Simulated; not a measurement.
# Cost against accuracy in the optics of CuS (model structure)

Settings are changed, step by step, from a base run on CuS (model structure). The cell was made here by substitution or stacking, whether or not such a phase is known.

Main program and level: unnamed code; DFT, PBE, plane-wave PAW, default files, scalar-relativistic, independent-particle optical response without local fields.

**1. The structure**

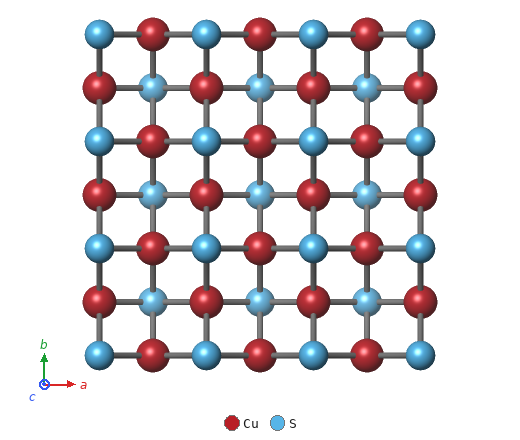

The starting structure, seen from above (copper red, sulfur blue). 3×3×1 cells are drawn. Some periodic images of atoms are drawn too.

The cell holds 4 atoms: 2 Cu and 2 S. Cell: a = 3.572 Å, b = 3.572 Å, c = 29.503 Å, α = 90.0°, β = 90.0°, γ = 90.0°. All Se replaced by S in a single layer of CuSe. Vacuum lies along c. The height across the vacuum is the one that the program set for its solve, not the one typed.

**2. Relaxation**

Spectra hang on bond lengths, so the cell is first brought to its minimum.

This step: DFT, PBE, plane-wave PAW, default files, scalar-relativistic, relaxation.

input.yaml reads:

```yaml
crystal:
  lattice:
    - [3.57237031, 0.0, 0.0]
    - [0.0, 3.57237031, 0.0]
    - [0.0, 0.0, 19.01288089]
  atoms:
    - { symbol: Cu, position: [0.5, 0.0, 0.5] }
    - { symbol: Cu, position: [0.0, 0.5, 0.5] }
    - { symbol: S, position: [0.0, 0.0, 0.57498802] }
    - { symbol: S, position: [0.5, 0.5, 0.42501198] }
  periodic: [true, true, false]
kpoints:
  mp_grid: { grid: [8, 8, 1] }
scf:
  occupations: { method: fermi_dirac, width: 0.05 }
hamiltonian:
  xc: pbe
  pseudopotentials: { kind: paw }
output:
  forces: true
  stress: true
relax:
  f_tol: 0.02
  max_steps: 50
  cell: {}
```

Run with:

```bash
> dft run input.yaml --threads 4 --pin off --max-ram 8192MiB --backend cpu --events-out ev --progress --plain --runs-dir out
```

Numbers of over 12 decimals in the logs are rounded to 6 here.

What it wrote:

```text
[...]
F+E_penalty+E_count = -15054.63265670 eV   max|allowed force component| = 8.692e-4 eV/Å   (the final SCF, on the basis selected at the relaxed cell)
  cell:  # Å, volume = 441.5847 Å³
    - [3.868782, 0, 0]
    - [0, 3.868782, 0]
    - [0, 0, 29.502953]
  atoms:
    - { symbol: Cu, position: [0.500000, 0, 0.322220] }
    - { symbol: Cu, position: [0, 0.500000, 0.322220] }
    - { symbol: S, position: [0, 0, 0.364472] }
    - { symbol: S, position: [0.500000, 0.500000, 0.279968] }
[key lines of the parts left out:]
SCF converged after 8 iterations
Free energy (F): -15054.632657 eV
Fermi energy:    -5.780939 eV
P = ½ c Tr σ = 0.0306 N/m
```

Wall time 17 s (4 threads of Intel Xeon 6975P-C (Granite Rapids), shared host); peak memory 0.86 GiB.

With the open boundary the program solves in a cell lengthened to 29.5 Å along the normal; volumes below are of that cell.

Relaxation path:

```csv
step,energy less that of the first step (eV),largest force component (eV/Å),volume (Å³)
1,0.0000,0.4588,376.51
2,-0.0445,0.1713,384.91
3,-0.1134,0.3289,410.42
4,-0.1510,0.2416,450.62
5,-0.1638,0.1153,438.56
6,-0.1653,0.0092,439.11
7*,-0.1721,0.0070,439.11
8,-0.1724,0.0009,441.58
9*,-0.1725,0.0009,441.58
```

Relaxation steps marked * repeat the geometry before them on a plane-wave basis chosen anew for their cell, so energy and pressure can jump there.

The run keeps the 16 symmetry operations that it works with, so distortions that break them were not tested.

```csv
cell as run,before,after,change
a (Å),3.572,3.869,+8.3 %
b (Å),3.572,3.869,+8.3 %
```

The atoms that moved most (Å, along periodic axes as changes of fractional coordinates times the final cell, across vacuum about the mean position):

```csv
atom,dx,dy,dz,length
S3,0.000,0.000,-0.179,0.179
S4,0.000,0.000,0.179,0.179
```

The relaxation ends with a largest force component of 8.7e-4 eV/Å.

**3. Spectrum**

The spectrum is a sum over vertical transitions between filled and empty bands at the fixed density, so many empty bands are needed.

This step: DFT, PBE, plane-wave PAW, default files, scalar-relativistic, independent-particle optical response without local fields.

input.yaml reads:

```yaml
crystal:
  lattice:
    - [3.8687820824, 0.0, 0.0]
    - [0.0, 3.8687820824, 0.0]
    - [0.0, 0.0, 17.49]
  atoms:
    - { symbol: Cu, position: [0.5, 0.0, 0.5] }
    - { symbol: Cu, position: [0.0, 0.5, 0.5] }
    - { symbol: S, position: [0.0, 0.0, 0.5712728283] }
    - { symbol: S, position: [0.5, 0.5, 0.4287271717] }
kpoints:
  mp_grid: { grid: [9, 9, 1] }
scf:
  occupations: { method: fermi_dirac, width: 0.05 }
hamiltonian:
  xc: pbe
  pseudopotentials: { kind: paw }
output:
  optics:
    e_range: [0, 15]
    de: 0.05
    sigma: 0.15
    drude_damping: 0.03
    nscf_kmesh: { grid: [16, 16, 1] }
    bands: { spectra_wanted_up_to: 15 }
```

What it wrote:

```text
[...]
Crystal: 4 atoms, lattice volume = 261.781 Å³
Basis set: ecut = 420 eV, 5171 PW (Γ)
Bands: 30, of which v1, the nominal top of the filled ones, is band 25 counted from 1 (24 counted from 0)
[...]
k-points: 15 of 81
[...]
SCF 1 converged in 12 iterations: F = -15054.632642 eV  dr2 = 3.94e-12
[...]
SCF converged after 12 iterations
Free energy (F): -15054.632642 eV
[...]
Fermi energy:    -2.001664 eV
[...]
(head of the table of spectra)
# intraband_term = drude
# n_periodic_directions = 2
# eps1_interband_at_0(xx yy zz xy xz yz) = 10.785264 10.785264 2.769384 0.000000 0.000000 0.000000
# eps1_interband_at_0_completed(xx yy zz) = 10.816371 10.816371 2.800868
# k_sum = mesh_cells
# eps2_relative_error = 0.0029
# drude_weight_relative_error = 0.0036
# eps1_interband_at_0_relative_error = 0.0247
# f_sum_interband_n_eff(xx yy zz) = 16.465838 16.465838 17.389350
# f_sum_interband_n_eff_momentum_only(xx yy zz) = 17.113611 17.113611 17.760006
# fermi_ev = -2.002324
# fermi_mp_grid = 16 16 1
# fermi_mp_shift = 0 0 0
# occupation_method = fermi_dirac
# smearing_width_ev = 5e-2
# drude_damping_ev = 3e-2
# drude_plasma_energy_squared_ev2(xx yy zz xy xz yz) = 6.113576 6.113576 0.000000 0.000000 0.000000 0.000000
# drude_plasma_energy_ev(xx yy zz) = 2.472565 2.472565 0.000000
# f_sum_intraband_n_eff(xx yy zz) = 1.160698 1.160698 0.000000
# f_sum_n_eff(xx yy zz) = 17.626535 17.626535 17.389350 of n_electrons = 50.000000
```

Wall time 26 s (4 threads); peak memory 1.8 GiB; 98 s of CPU time.

Numbers from this step:

```
strongest absorbance peak                           : 6.493 eV
peak absorbance                                     : 15.50 %
bands summed                                        : 80
spectra valid up to                                 : 20.88 eV
program's estimate of the k-sum error in Im epsilon : 0.29 %
electrons in the f-sum                              : 17.63
```

The absorbance of the free sheet, E ∥ x or y has structure finer than the step of the table below, so its rows give means over 1 eV, whole bins alone (the curve runs from 0.3 to 15 eV). Peaks (eV: height): 2.4: 4.40, 4.1: 3.22, 6.5: 15.5, 8.5: 15.2, 11.2: 6.82.

The absorbance of the free sheet, E ∥ x or y by photon energy; means over each step:

```csv
photon energy (eV),"absorbance of the free sheet, E ∥ x or y (%)"
1,0.288
2,2.19
3,1.85
4,1.62
5,5.34
6,8.42
7,10.1
8,10.6
9,14.0
10,8.36
11,5.11
12,4.77
13,4.00
14,3.77
```

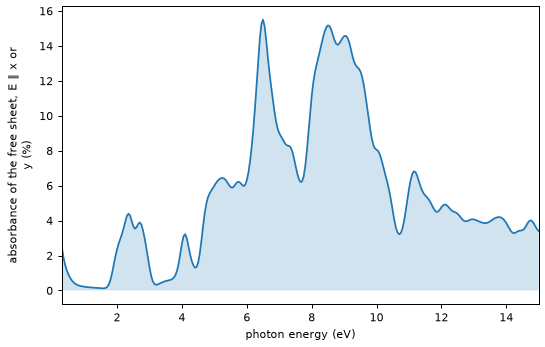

Absorbance of the free sheet, E ∥ x or y against photon energy.

**4. Spin-orbit coupling**

Spin-orbit coupling splits p, d and f bands, most on heavy atoms, and doubles the states to solve for.

This step: DFT, PBE, plane-wave PAW, default files, with spin-orbit coupling, independent-particle optical response without local fields.

input.yaml, as its differences from that of step 3:

```diff
@@ -16,3 +16,6 @@
   xc: pbe
-  pseudopotentials: { kind: paw }
+  pseudopotentials: { kind: paw_fr }
+magnetization:
+  noncollinear: true
+  spin_orbit: true
 output:
```

What it wrote:

```text
[...]
Crystal: 4 atoms, lattice volume = 261.781 Å³
Basis set: ecut = 420 eV, 5171 PW (Γ)
Bands: 60, of which v1, the nominal top of the filled ones, is band 50 counted from 1 (49 counted from 0)
[...]
k-points: 15 of 81
[...]
SCF 1 converged in 13 iterations: F = -15055.381878 eV  dr2 = 5.63e-13
[...]
SCF converged after 13 iterations
Magnetization: |M| = 0.0000 μB,  M = (+0.0000, +0.0000, +0.0000) μB
[...]
Free energy (F): -15055.381878 eV
[...]
Fermi energy:    -2.000624 eV
[...]
(head of the table of spectra)
# intraband_term = drude
# n_periodic_directions = 2
[...]
# eps1_interband_at_0_completed(xx yy zz) = 24.211152 24.211152 2.797539
# k_sum = mesh_cells
# eps2_relative_error = 0.0027
# drude_weight_relative_error = 0.0097
# eps1_interband_at_0_relative_error = 0.0241
# f_sum_interband_n_eff(xx yy zz) = 16.483904 16.483904 17.366792
# f_sum_interband_n_eff_momentum_only(xx yy zz) = 17.127332 17.127332 17.738423
# fermi_ev = -2.000780
# fermi_mp_grid = 16 16 1
# fermi_mp_shift = 0 0 0
# occupation_method = fermi_dirac
# smearing_width_ev = 5e-2
# drude_damping_ev = 3e-2
[...]
# drude_plasma_energy_ev(xx yy zz) = 2.431330 2.431330 0.000000
# f_sum_intraband_n_eff(xx yy zz) = 1.122307 1.122307 0.000000
# f_sum_n_eff(xx yy zz) = 17.606210 17.606210 17.366792 of n_electrons = 50.000000
```

Elapsed: 4 min, on 4 threads; peak memory 4.2 GiB.

This step gave:

- strongest absorbance peak: 6.488 eV
- peak absorbance: 15.42 %
- bands summed: 159
- program's estimate of the k-sum error in Im epsilon: 0.27 %
- electrons in the f-sum: 17.61

The absorbance of the free sheet has structure finer than the step of the table below, so its rows give means over 1 eV, whole bins alone (the curve runs from 0.3 to 15 eV). Peaks (eV: height): base run 2.4: 4.40, 4.1: 3.22, 6.5: 15.5, 8.5: 15.2, 11.2: 6.82; spin-orbit coupling 2.4: 4.14, 6.5: 15.4, 8.5: 15.2, 11.2: 6.71.

The runs together. Table of absorbance of the free sheet by photon energy; means over each step:

```csv
photon energy (eV),base run (%),spin-orbit coupling (%)
1,0.288,0.295
2,2.19,2.17
3,1.85,1.86
4,1.62,1.62
5,5.34,5.35
6,8.42,8.45
7,10.1,10.1
8,10.6,10.6
9,14.0,14.0
10,8.36,8.36
11,5.11,5.11
12,4.77,4.77
13,4.00,4.01
14,3.77,3.76
```

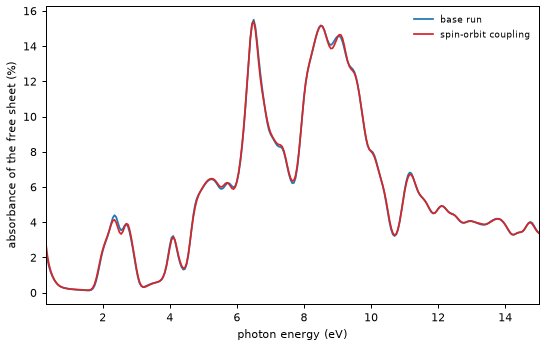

Absorbance of the free sheet, plotted against photon energy.

The strongest peak stays at 6.49 eV, at 9.3 times the base run's time.

**5. Another setting tried**

In this try the input is made faulty on purpose, to show what that does.

This step: DFT, PBE, plane-wave PAW, default files, scalar-relativistic, independent-particle optical response without local fields.

input.yaml, as its differences from that of step 4:

```diff
@@ -14,11 +14,9 @@
   occupations: { method: fermi_dirac, width: 0.05 }
+  max_iter: 60
 hamiltonian:
   xc: pbe
-  pseudopotentials: { kind: paw_fr }
-magnetization:
-  noncollinear: true
-  spin_orbit: true
+  pseudopotentials: { kind: paw }
 output:
   optics:
-    e_range: [0, 15]
+    e_range: [-5, 10]
     de: 0.05
```

What it wrote:

```text
Error: invalid value for `output.optics.e_range`: [-5, 10] eV must have 0 ≤ e_min (photon energies)
```

Run time: 0.04 s. Hardware: 4 threads; peak memory 0.092 GiB.

The run ended with an error.

The program's message: “Error: invalid value for `output.optics.e_range`: [-5, 10] eV must have 0 ≤ e_min (photon energies)”

The change that led to it: output.optics.e_range = [-5, 10].

The base run's input doesn't have this fault.

**6. Line width, 0.03 eV**

Only the lines' width or shape changes, not the transitions.

input.yaml, as its differences from that of step 5:

```diff
@@ -14,3 +14,2 @@
   occupations: { method: fermi_dirac, width: 0.05 }
-  max_iter: 60
 hamiltonian:
@@ -20,5 +19,5 @@
   optics:
-    e_range: [-5, 10]
+    e_range: [0, 15]
     de: 0.05
-    sigma: 0.15
+    sigma: 0.03
     drude_damping: 0.03
```

What it wrote:

```text
[...]
Crystal: 4 atoms, lattice volume = 261.781 Å³
Basis set: ecut = 420 eV, 5171 PW (Γ)
Bands: 30, of which v1, the nominal top of the filled ones, is band 25 counted from 1 (24 counted from 0)
[...]
k-points: 15 of 81
[...]
SCF 1 converged in 12 iterations: F = -15054.632642 eV  dr2 = 3.94e-12
[...]
SCF converged after 12 iterations
Free energy (F): -15054.632642 eV
[...]
Fermi energy:    -2.001664 eV
[...]
(head of the table of spectra)
# intraband_term = drude
# n_periodic_directions = 2
[...]
# eps1_interband_at_0_completed(xx yy zz) = 23.225836 23.225836 2.796098
# k_sum = mesh_cells
# eps2_relative_error = 0.0008
# drude_weight_relative_error = 0.0018
# eps1_interband_at_0_relative_error = 0.0060
# f_sum_interband_n_eff(xx yy zz) = 16.370988 16.370988 17.293636
# f_sum_interband_n_eff_momentum_only(xx yy zz) = 17.028121 17.028121 17.663352
# fermi_ev = -2.002338
# fermi_mp_grid = 16 16 1
# fermi_mp_shift = 0 0 0
# occupation_method = fermi_dirac
# smearing_width_ev = 5e-2
# drude_damping_ev = 3e-2
[...]
# drude_plasma_energy_ev(xx yy zz) = 2.472529 2.472529 0.000000
# f_sum_intraband_n_eff(xx yy zz) = 1.160664 1.160664 0.000000
# f_sum_n_eff(xx yy zz) = 17.531652 17.531652 17.293636 of n_electrons = 50.000000
```

The job ended after 33 s (4 threads; peak memory 1.8 GiB; 2.1 min of CPU time).

Numbers from this step:

| Quantity | Value |
| --- | --- |
| strongest absorbance peak | 6.493 eV |
| peak absorbance | 19.30 % |
| bands summed | 78 |
| spectra valid up to | 20.79 eV |
| program's estimate of the k-sum error in Im epsilon | 0.08 % |
| electrons in the f-sum | 17.53 |

The absorbance of the free sheet has structure finer than the step of the table below, so its rows give means over 1 eV, whole bins alone (the curve runs from 0.3 to 15 eV). Peaks (eV: height): base run 2.4: 4.40, 4.1: 3.22, 6.5: 15.5, 8.5: 15.2, 11.2: 6.82; line width, 0.03 eV 2.4: 6.33, 4.1: 6.34, 6.5: 19.2, 7.3: 10.1, 8.5: 15.9, 9.1: 15.9, 11.2: 7.85.

The runs together. Table of absorbance of the free sheet by photon energy; means over each step:

```csv
photon energy (eV),base run (%),"line width, 0.03 eV (%)"
1,0.288,0.276
2,2.19,2.25
3,1.85,1.78
4,1.62,1.57
5,5.34,5.39
6,8.42,8.41
7,10.1,10.1
8,10.6,10.5
9,14.0,14.0
10,8.36,8.41
11,5.11,5.02
12,4.77,4.78
13,4.00,3.98
14,3.77,3.78
```

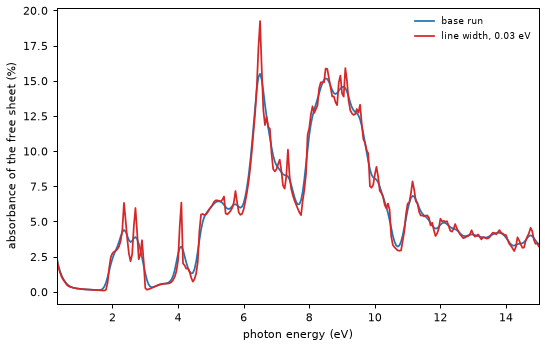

Absorbance of the free sheet against photon energy.

The strongest peak stays at 6.49 eV, at 1.3 times the base run's time.

**7. Functional LDA**

The cell stays as it is, so only the potential changes with the functional.

This step: DFT, LDA, plane-wave PAW, default files, scalar-relativistic, independent-particle optical response without local fields.

input.yaml, as its differences from that of step 6:

```diff
@@ -15,3 +15,3 @@
 hamiltonian:
-  xc: pbe
+  xc: lda
   pseudopotentials: { kind: paw }
@@ -21,3 +21,3 @@
     de: 0.05
-    sigma: 0.03
+    sigma: 0.15
     drude_damping: 0.03
```

What it wrote:

```text
[...]
Crystal: 4 atoms, lattice volume = 261.781 Å³
Basis set: ecut = 420 eV, 5171 PW (Γ)
Bands: 30, of which v1, the nominal top of the filled ones, is band 25 counted from 1 (24 counted from 0)
[...]
k-points: 15 of 81
[...]
SCF 1 converged in 11 iterations: F = -14850.335192 eV  dr2 = 4.25e-12
[...]
SCF converged after 11 iterations
Free energy (F): -14850.335192 eV
[...]
Fermi energy:    -2.249092 eV
[...]
(head of the table of spectra)
# intraband_term = drude
# n_periodic_directions = 2
[...]
# eps1_interband_at_0_completed(xx yy zz) = 11.094010 11.094010 2.840492
# k_sum = mesh_cells
# eps2_relative_error = 0.0029
# drude_weight_relative_error = 0.0033
# eps1_interband_at_0_relative_error = 0.0260
# f_sum_interband_n_eff(xx yy zz) = 16.422852 16.422852 17.387115
# f_sum_interband_n_eff_momentum_only(xx yy zz) = 17.172055 17.172055 17.860422
# fermi_ev = -2.249246
# fermi_mp_grid = 16 16 1
# fermi_mp_shift = 0 0 0
# occupation_method = fermi_dirac
# smearing_width_ev = 5e-2
# drude_damping_ev = 3e-2
[...]
# drude_plasma_energy_ev(xx yy zz) = 2.504715 2.504715 0.000000
# f_sum_intraband_n_eff(xx yy zz) = 1.191079 1.191079 0.000000
# f_sum_n_eff(xx yy zz) = 17.613931 17.613931 17.387115 of n_electrons = 50.000000
```

Wall time 26 s (4 threads); peak memory 1.8 GiB; 1.7 min of CPU time.

Read-outs, printed or worked out from the files:

* strongest absorbance peak: 6.407 eV
* peak absorbance: 16.04 %
* bands summed: 80
* spectra valid up to: 20.93 eV
* program's estimate of the k-sum error in Im epsilon: 0.29 %
* electrons in the f-sum: 17.61

The absorbance of the free sheet has structure finer than the step of the table below, so its rows give means over 1 eV, whole bins alone (the curve runs from 0.3 to 15 eV). Peaks (eV: height): base run 2.4: 4.40, 4.1: 3.22, 6.5: 15.5, 8.5: 15.2, 11.2: 6.82; functional LDA 2.4: 4.20, 6.4: 16.0, 8.9: 15.1, 11.2: 6.27.

The runs together. The absorbance of the free sheet by photon energy; means over each step:

```csv
photon energy (eV),base run (%),functional LDA (%)
1,0.288,0.306
2,2.19,2.04
3,1.85,2.01
4,1.62,1.81
5,5.34,5.97
6,8.42,9.31
7,10.1,9.51
8,10.6,11.0
9,14.0,13.9
10,8.36,7.48
11,5.11,4.97
12,4.77,4.56
13,4.00,3.92
14,3.77,3.65
```

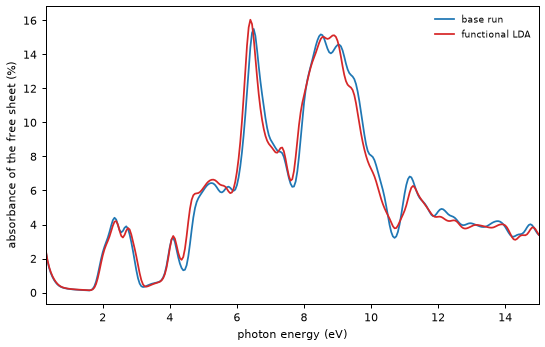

Absorbance of the free sheet, plotted against photon energy.

The strongest peak goes from 6.49 to 6.41 eV, at about the same cost.

**8. Cost and result**

Missteps, static runs and runs along another axis are left out of this table.

Times are for 4 threads of Intel Xeon 6975P-C (Granite Rapids), shared host. The series side by side:

```csv
no.,run,strongest absorbance peak (eV),time,memory (GiB)
1,spectrum,6.493,26 s,1.8
2,spin-orbit coupling,6.488,4 min,4.2
3,"line width, 0.03 eV",6.493,33 s,1.8
4,functional LDA,6.407,26 s,1.8
```

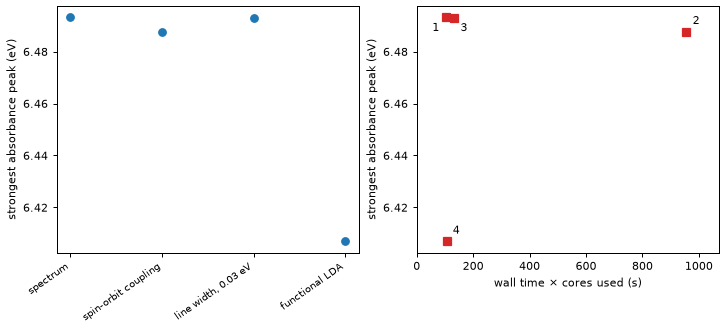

The series as plots; the last panel sets the first result against cost, with the runs numbered as in the table.

**9. Summary of results**

| Property | Result |
| --- | --- |
| strongest absorbance peak | 6.49 eV |
| peak absorbance | 15.5 % |

What this shows: In the base run the highest peak of the absorbance, the carriers’ rise at the lowest energies apart, is 15.5 % of normally incident light, at 6.49 eV (E ∥ x, up to 15 eV). The carriers' damping of 0.03 eV is typed, not computed; it shapes the response at the lowest energies. The run has no spin polarisation; magnetic order or correlation, untested here, could change the spectrum. In the base run the cell is 17.5 Å high, and the in-plane polarisability is (ε − 1) times that height over 4π; a run in another cell uses its own height. The Fermi-Dirac width of 0.05 eV acts as an electron temperature of 580 K in the carriers' term.

[Logs are printed without paths, hosts, clocks, repeated set-up lines and the standing remarks that a program may print on its own settings, such as how far it seeks lower states.]

[Hosts, paths, dates, database ids (printed as entryN), source tags and the programs' standing remarks are cut or masked in the printed files.]
